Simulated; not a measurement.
# Cr_Ca in CaO (Fm-3m): charge-transition levels and formation energies, part 2 of 2

Aim: at which Fermi levels does Cr_Ca in CaO (Fm-3m) change its charge? The model is a cell of 54 host atoms with 1 Ca taken out and 1 Cr put in.

Place-levels on r2SCAN runs: charge-transition levels and formation energies with image-charge correction and potential alignment at the atomic sites; PAW set soft_1.

So far: Starting point; Charge states.

In doubt: warnings of the run leave room for a lower electronic state (in some of the runs), so energies may not be the lowest and differences between runs may mislead.

## 3. place-levels, r2SCAN

A charged cell interacts with its images and the background, and its potential has another zero than the host's. place-levels removes the first by a point-charge model, screened by the static dielectric constant since the ions have relaxed around the charge, and the second by comparing potentials at atoms far from the defect.

The host is a run of the defect-free crystal in the same cutoffs, grids and k-points, so that basis and sampling errors cancel in part in the differences. The host is run in a cell of 2 atoms on a matching mesh. Its band edges are searched through the zone by a band path, so the gap is smaller than, or equal to, that on the mesh. Chemical potentials are energies per atom of Ca (fcc) and Cr (bcc, antiferromagnetic), run with the same functional and cutoff.

Input file levels.point.yaml:

```yaml
host:
  run: host.point.run
states: [qm1_M1.point.run, qm1_M5.point.run, qm1_M3.point.run, q0.point.run, q0_M4.point.run, q0_M2.point.run, qp1_M1.point.run, qp1_M3.point.run, qp2.point.run, qp2_M2.point.run]
geometry_from:
  qm1_M1.point.run: qm1_M1.relax.run
  qm1_M5.point.run: qm1_M5.relax.run
  qm1_M3.point.run: qm1_M3.relax.run
  q0.point.run: q0.relax.run
  q0_M4.point.run: q0_M4.relax.run
  q0_M2.point.run: q0_M2.relax.run
  qp1_M1.point.run: qp1_M1.relax.run
  qp1_M3.point.run: qp1_M3.relax.run
  qp2.point.run: qp2.relax_smeared.run
  qp2_M2.point.run: qp2_M2.relax.run
chemical_potentials:
  Ca:
    energy: -1821.671293
    dataset: <sha256 of the dataset>
  Cr:
    energy: -3382.701291
    dataset: "<sha256 of the dataset>"
epsilon: 3.85
static_epsilon: 16.67
vertical:
  - { from: qm1_M1.point.run, to: qm1_M1.point_neutral.run }
  - { from: qm1_M5.point.run, to: qm1_M5.point_neutral.run }
  - { from: qm1_M3.point.run, to: qm1_M3.point_neutral.run }
  - { from: qp1_M1.point.run, to: qp1_M1.point_neutral.run }
  - { from: qp1_M3.point.run, to: qp1_M3.point_neutral.run }
  - { from: qp2.point.run, to: qp2.point_neutral.run }
  - { from: qp2_M2.point.run, to: qp2_M2.point_neutral.run }
```

Started as:

```sh
$ dft place-levels levels.point.yaml -- --threads 8 --pin off --max-ram 15073MiB
```

The log of the run:

```text
[... repeated set-up lines and file paths are left out, and long positions are rounded to six places ...]
(+2/+1) 0.416 eV above the valence edge, 3.781 eV under the conduction edge
(+1/0) 2.908 eV above the valence edge, 1.289 eV under the conduction edge
(0/-1) 4.020 eV above the valence edge, 0.177 eV under the conduction edge
formation energy of charge +2: +0.298 eV with the Fermi level at the valence edge
formation energy of charge +1: +0.714 eV with the Fermi level at the valence edge
formation energy of charge 0: +3.622 eV with the Fermi level at the valence edge
formation energy of charge -1: +7.642 eV with the Fermi level at the valence edge
vertical -1 to 0: no energy, since no alignment is typed
  the change from vertical[0].from (qm1_M1.point.run) to vertical[0].to (qm1_M1.point_neutral.run): by its spins about the atoms it stands at 0.666 0.667 0.334, with an rms radius of about 1.1 Å (0.6 0.6 0.6 Å across the planes of the cell's vectors); [...]
vertical -1 to 0: no energy, since no alignment is typed
  the change from vertical[1].from (qm1_M5.point.run) to vertical[1].to (qm1_M5.point_neutral.run): by its potential at epsilon 3.85 it stands at 0.651 0.654 0.367, with an rms radius of about 2.1 Å (1.2 1.2 1.3 Å across the planes of the cell's vectors); [...]
vertical -1 to 0: no energy, since no alignment is typed
  the change from vertical[2].from (qm1_M3.point.run) to vertical[2].to (qm1_M3.point_neutral.run): by its potential at epsilon 3.85 it is spread over the cell along a vector, with an rms radius of about 6.9 Å (4.0 4.0 4.0 Å across the planes of the cell's [...]
vertical +1 to 0: no energy, since no alignment is typed
  the change from vertical[3].from (qp1_M1.point.run) to vertical[3].to (qp1_M1.point_neutral.run): by its spins about the atoms it stands at 0.667 0.667 0.333, with an rms radius of about 1.4 Å (0.8 0.8 0.8 Å across the planes of the cell's vectors); [...]
vertical +1 to 0: no energy, since no alignment is typed
  the change from vertical[4].from (qp1_M3.point.run) to vertical[4].to (qp1_M3.point_neutral.run): by its potential at epsilon 3.85 it stands at 0.666 0.667 0.334, with an rms radius of about 2.8 Å (1.6 1.6 1.6 Å across the planes of the cell's vectors); [...]
vertical +2 to 0: no energy, since no alignment is typed
  the change from vertical[5].from (qp2.point.run) to vertical[5].to (qp2.point_neutral.run): by its potential at epsilon 3.85 it stands at 0.720 0.667 0.280, with an rms radius of about 3.0 Å (1.7 1.8 1.7 Å across the planes of the cell's vectors); [...]
vertical +2 to 0: no energy, since no alignment is typed
  the change from vertical[6].from (qp2_M2.point.run) to vertical[6].to (qp2_M2.point_neutral.run): by its spins about the atoms it stands at 0.667 0.667 0.333, with an rms radius of about 1.4 Å (0.8 0.8 0.8 Å across the planes of the cell's vectors); [...]
  edges by r2scan, gap 4.197 eV; the host is sampled to repeats of 20.35 Å
  the defect's cells are sampled to repeats of 20.35 Å, like sampling
  charge +2: -66216.1364 eV with its correction of +0.547 eV, at epsilon 16.67, aligned at sites: -0.0017 eV, mean over 21 atomic sites at or beyond 5.09 Å from the defect at [0.6667, 0.6667, 0.3333], with -0.000000 for the charge's moments and without [...]
  charge +1: -66208.2834 eV with its correction of +0.126 eV, at epsilon 16.67, aligned at sites: -0.0112 eV, mean over 21 atomic sites at or beyond 5.09 Å from the defect at [0.6667, 0.6667, 0.3333], with +0.000000 for the charge's moments and without [...]
  charge 0: +0.000 eV for its dipole among its images, +0.000 omitted
  charge -1: -66186.4815 eV with its correction of +0.156 eV, at epsilon 16.67, aligned at sites: -0.0179 eV, mean over 21 atomic sites at or beyond 5.09 Å from the defect at [0.6667, 0.6667, 0.3333], with -0.000000 for the charge's moments and without [...]
  charge +2: states[8] (qp2.point.run) stands 1.584 eV higher, with a moment of 0.00 μB against 2.00
  charge +1: states[6] (qp1_M1.point.run) stands 1.184 eV higher, with a moment of 1.00 μB against 3.00
  charge 0: states[5] (q0_M2.point.run) stands 0.909 eV higher, with a moment of 2.00 μB against 4.00
  charge 0: states[3] (q0.point.run) stands 2.716 eV higher, with a moment of 0.00 μB against 4.00
  charge -1: states[2] (qm1_M3.point.run) stands 0.526 eV higher, with a moment of 3.00 μB against 5.00
  states[2] (qm1_M3.point.run): levels filled in part (TS 0.002 eV): its energy is of no whole electron's
  charge -1: states[0] (qm1_M1.point.run) stands 1.280 eV higher, with a moment of 1.00 μB against 5.00
  of states[9] (qp2_M2.point.run): its alignment with the host at atomic sites is doubtful: the cell is too small to show whether the defect's potential has decayed: take a larger one; stability_check_not_made
  of states[7] (qp1_M3.point.run): it parts from the run at its places by a charge that spreads by about 1.6 Å along one vector (1.4 Å or more is wide), by its potential at epsilon 3.85, taken for that of held ions (one typed too small widens it), where the [...]
  of states[4] (q0_M4.point.run): its alignment with the host at atomic sites is doubtful: the cell is too small to show whether the defect's potential has decayed: take a larger one; stability_check_not_made
  of states[1] (qm1_M5.point.run): its alignment with the host at atomic sites is doubtful: the cell is too small to show whether the defect's potential has decayed: take a larger one; stability_check_not_made
  of states[8] (qp2.point.run): it parts from the run at its places by a charge that spreads by about 1.8 Å along one vector (1.4 Å or more is wide), by its potential at epsilon 3.85, taken for that of held ions (one typed too small widens it), where the cell [...]
  of states[6] (qp1_M1.point.run): its alignment with the host at atomic sites is doubtful: the cell is too small to show whether the defect's potential has decayed: take a larger one; stability_check_not_made
  of states[5] (q0_M2.point.run): its alignment with the host at atomic sites is doubtful: the cell is too small to show whether the defect's potential has decayed: take a larger one; stability_check_not_made
  of states[3] (q0.point.run): its alignment with the host at atomic sites is doubtful: the cell is too small to show whether the defect's potential has decayed: take a larger one
  of states[2] (qm1_M3.point.run): it parts from the run at its places by a charge that spreads by about 4 Å along one vector (1.4 Å or more is wide), by its potential at epsilon 3.85, taken for that of held ions (one typed too small widens it), where the [...]
  of states[0] (qm1_M1.point.run): its alignment with the host at atomic sites is doubtful: the cell is too small to show whether the defect's potential has decayed: take a larger one; stability_check_not_made
  of vertical[0].from (qm1_M1.point.run): stability_check_not_made
  of vertical[1].from (qm1_M5.point.run): stability_check_not_made
  vertical[2].from (qm1_M3.point.run): levels filled in part (TS 0.002 eV): its energy is of no whole electron's
  of vertical[2].from (qm1_M3.point.run): its moments are held at its close (magnetization.spin_locking), by a field of 0.196 eV a Bohr magneton, and its energy and levels are of the state that this holds: a run that lets them go can end lower; [...]
  vertical[2].to (qm1_M3.point_neutral.run): levels filled in part (TS 0.006 eV): its energy is of no whole electron's
  of vertical[2].to (qm1_M3.point_neutral.run): negative_dielectric_reading
  of vertical[3].from (qp1_M1.point.run): stability_check_not_made
  vertical[3].to (qp1_M1.point_neutral.run): levels filled in part (TS 0.020 eV): its energy is of no whole electron's
  of vertical[4].from (qp1_M3.point.run): stability_check_not_made; [...]
  vertical[4].to (qp1_M3.point_neutral.run): levels filled in part (TS 0.020 eV): its energy is of no whole electron's
  of vertical[5].from (qp2.point.run): of the run under geometry_from: earlier_solves_read_negative; of the run under geometry_from: minimisation_begun; [...]
  vertical[5].to (qp2.point_neutral.run): levels filled in part (TS 0.006 eV): its energy is of no whole electron's
  of vertical[6].from (qp2_M2.point.run): stability_check_not_made
  vertical[6].to (qp2_M2.point_neutral.run): levels filled in part (TS 0.016 eV): its energy is of no whole electron's
```

Elapsed: 0.9 s, on 8 threads of Arm Neoverse V2, shared host.

Levels between the charges placed, in eV above the valence top:

```tsv
	gap (eV)	(+2/+1)	(+1/0)	(0/−1)
r2SCAN	4.20	0.42	2.91	4.02
```

Corrections by state:

```tsv
charge	moment (μB)	image terms and alignment (eV)	band filling (eV)	ε used	over the lowest of its charge, as the program ranks them, band filling apart (eV)
+2	2.0	0.547	-	16.67	0.000
+1	3.0	0.126	-	16.67	0.000
0	4.0	0.000	-	-	0.000
−1	5.0	0.156	-	16.67	0.000
+2	0.0	0.561	-	16.67	1.584
+1	1.0	0.125	-	16.67	1.184
0	2.0	0.000	-	-	0.909
0	0.0	0.000	-	-	2.716
−1	3.0	0.112	-	16.67	0.526
−1	1.0	0.147	-	16.67	1.280
```

The charged structures listed were also run neutral, and place-levels reads from each pair, by the potential or the spins, how wide the charge is by which they differ; that can be the carrier of either run.

```tsv
charge	rms radius (Å)	spread where it is widest against the cell (Å)	wide from (Å)	reading
+2	1.4	0.81	1.44	narrow
+1	2.8	1.61	1.44	wide
−1	2.1	1.27	1.44	narrow
```

The neutral runs of these pairs need not share the spin of the lowest neutral state, and very wide values only mean spread over the cell.

From the program's caveats on the states, each cut to its opening words:

- charge +2 (2 μB), +1 (3 μB), 0 (4 μB), −1 (5 μB), +2, +1 (1 μB), 0 (2 μB), 0, −1 (3 μB), −1 (1 μB): its alignment with the host at atomic sites is doubtful: the cell is too small to show whether the defect's potential has decayed: take a larger one
- charge +2 (2 μB), +1 (3 μB), 0 (4 μB), −1 (5 μB), +1 (1 μB), 0 (2 μB), −1 (3 μB), −1 (1 μB): flagged: stability check not made
- charge +1 (3 μB): it parts from the run at its places by a charge that spreads by about 1.6 Å along one vector (1.4 Å or more is wide), by its potential at epsilon 3.85, taken [...]
- charge +2: it parts from the run at its places by a charge that spreads by about 1.8 Å along one vector (1.4 Å or more is wide), by its potential at epsilon 3.85, taken [...]
- charge −1 (3 μB): it parts from the run at its places by a charge that spreads by about 4 Å along one vector (1.4 Å or more is wide), by its potential at epsilon 3.85, taken for [...]
- charge −1 (3 μB): its moments are held at its close (magnetization.spin_locking), by a field of 0.196 eV a Bohr magneton, and its energy and levels are of the state that this [...]

The host's formation energy from the elements is -3.216 eV per atom; it sets how far the chemical potentials can move.

Limit set by the element alone; other compounds of these elements are not counted. Chemical potentials from the elements' reference states: Ca 0.00 eV, O -6.43 eV, Cr 0.00 eV. Formation energy by charge state (Ca-rich; gap 4.20 eV):

```tsv
charge	at valence top (eV)	at conduction bottom (eV)	correction included (eV)
+2	0.30	8.69	0.55
+1	0.71	4.91	0.13
0	3.62	3.62	0.00
−1	7.64	3.45	0.16
```

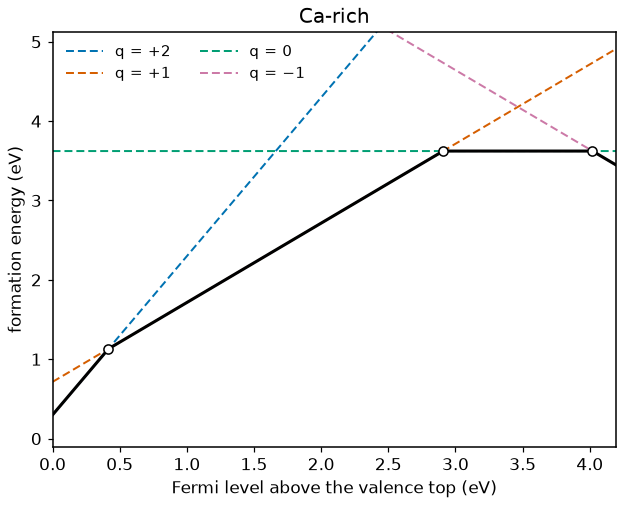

Formation energy against Fermi level; the thick line follows the lowest charge state and circles mark the transition levels.

Limit set by the element alone; other compounds of these elements are not counted. Chemical potentials from the elements' reference states: O 0.00 eV, Ca -6.43 eV, Cr 0.00 eV. Formation energies (O-rich), with the Fermi level at the valence top and at the conduction bottom (gap 4.20 eV):

```tsv
charge	at valence top (eV)	at conduction bottom (eV)	correction included (eV)
+2	-6.13	2.26	0.55
+1	-5.72	-1.52	0.13
0	-2.81	-2.81	0.00
−1	1.21	-2.99	0.16
```

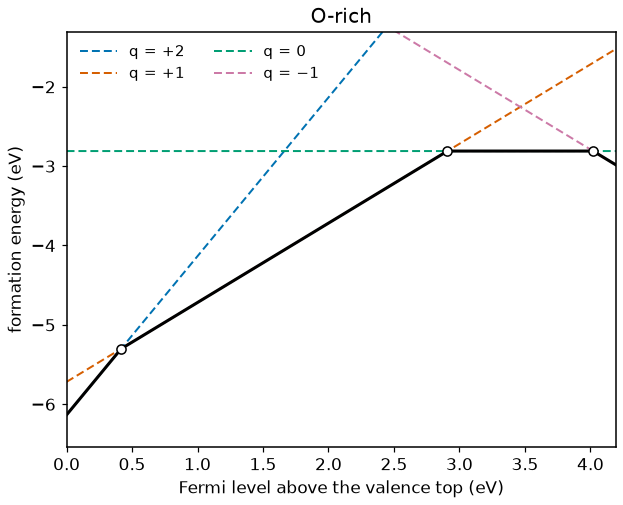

Formation energy against Fermi level; the thick line follows the lowest charge state and circles mark the transition levels.

The charge transition levels (eV, zero at the valence-band top of the host):

```tsv
	conduction bottom	valence top
Cr_Ca	4.20	0.00
```

```tsv
	level	energy (eV)
Cr_Ca	(+2/+1)	0.42
Cr_Ca	(+1/0)	2.91
Cr_Ca	(0/−1)	4.02
```

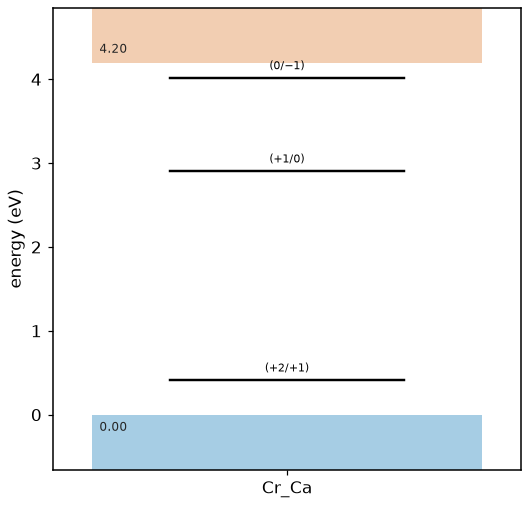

Charge transition levels. Shaded: valence and conduction bands.

## 4. Outcome

```
gap of the host                                                          : 4.20 eV (r2SCAN)
level (plus 2/plus 1)                                                    : 0.42 eV above the valence top
level (plus 1/0)                                                         : 2.91 eV above the valence top
level (0/minus 1)                                                        : 4.02 eV above the valence top
lowest of the charges placed, just above the valence top (0.02 eV)       : +2
lowest of the charges placed, just below the conduction bottom (0.02 eV) : −1
lowest formation energy at mid-gap of the charges run, Ca-rich           : 2.81 eV
lowest formation energy at mid-gap of the charges run, O-rich            : -3.62 eV
```

Of the charges placed (−1, 0, +1 and +2), the lowest changes at 0.42 eV (+2/+1), 2.91 eV (+1/0) and 4.02 eV (0/−1) above the valence top, in a gap of 4.20 eV. (+2/+1) lies nearer to a band edge than the share of the finite-size correction in it (0.42 eV), and that correction holds for a localised charge alone. Charges above +2 and below −1 were not placed, so these runs say nothing of levels that involve them. States placed: +2 at 2 μB and 0 μB; +1 at 3 μB and 1 μB; 0 at 4 μB, 2 μB and 0 μB; −1 at 5 μB, 3 μB and 1 μB. Other spin states or structures, where not listed, weren't placed. Cr is taken at its element; compounds, which aren't counted here, bound the chemical potentials and would shift these formation energies. The lowest formation energy (O-rich) is negative across the gap, so the defect would form by itself: these chemical potentials lie beyond what competing compounds allow, or the host is unstable against it. The program doubts the alignment of potentials for at least one state, a sign that the cell is small. Keep in mind: r2SCAN makes the gap too small and tends to spread out bound carriers; where a gas molecule sets a chemical potential or the host's formation energy, its binding is uncorrected.

[Logs are printed without paths, hosts, clocks, repeated set-up lines and the standing remarks that a program may print on its own settings, such as how far it seeks lower states.]

[Hosts, paths, dates, database ids (printed as entryN), source tags and the programs' standing remarks are cut or masked in the printed files.]

[Where a table of states has a column of steps, it counts the stored structures, which are thinned; the runs took as many ionic steps or more.]

[A defect's name tells the site on which it was built; relaxed atoms can leave that site.]

[For some hosts the program warned that the k-mesh of the response run may be too coarse for force constants and the static dielectric constant; such warnings are not shown here.]
